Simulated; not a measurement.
# BP: n-type power factor against doping

BP, cubic, space group F4̄3m (No. 216); a = 4.538 Å, at 600 K. Bands from Quantum ESPRESSO (LDA, 22 × 22 × 22 k-points) were interpolated to a fine mesh. The curves assume rigid bands and one relaxation time τ for all carriers.

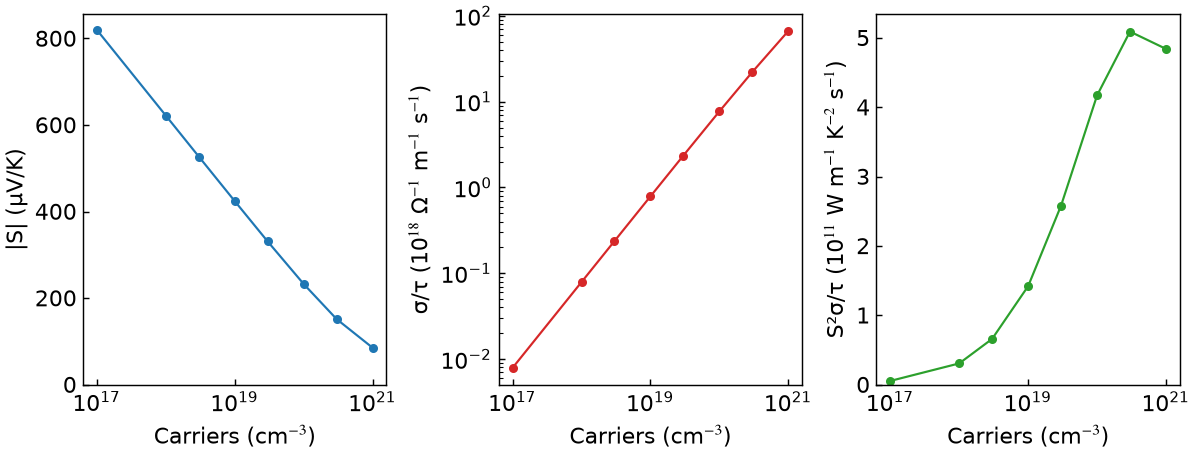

More electrons conduct better but lower |S|; S²σ weighs the two. Of the dopings shown, 3 × 10²⁰ cm⁻³ gives the largest S²σ/τ, 5.09 × 10¹¹ W m⁻¹ K⁻² s⁻¹, with |S| = 151 µV/K. To turn this into a power factor one needs τ, which these bands don't give: with τ = 10 fs it would be 51 µW cm⁻¹ K⁻². Whether the crystal can be doped that far is another question.

Values given without a source come from calculations.

Measured cost of this study's runs, whether or not they are used above (Quantum ESPRESSO's pw.x, LDA, BP, 2 atoms, cutoff 40 Ry), all on 4 MPI ranks of Arm Neoverse V2, shared host:

| run | k-mesh | dense mesh | runs | wall time |
| --- | --- | --- | --- | --- |
| SCF | 6×6×6 | – | 1 | 1.2 s |
| SCF | 10×10×10 | – | 1 | 2.3 s |
| states at fixed density | 22×22×22 | 22×22×22 | 1 | 17 s |
| bands at fixed density | – | – | 4 | 1.8 to 5.9 s each |

Each time is that of one step. Some steps read the files of earlier runs, which need not all be listed here.

[This study's Quantum ESPRESSO runs used version 7.5.]
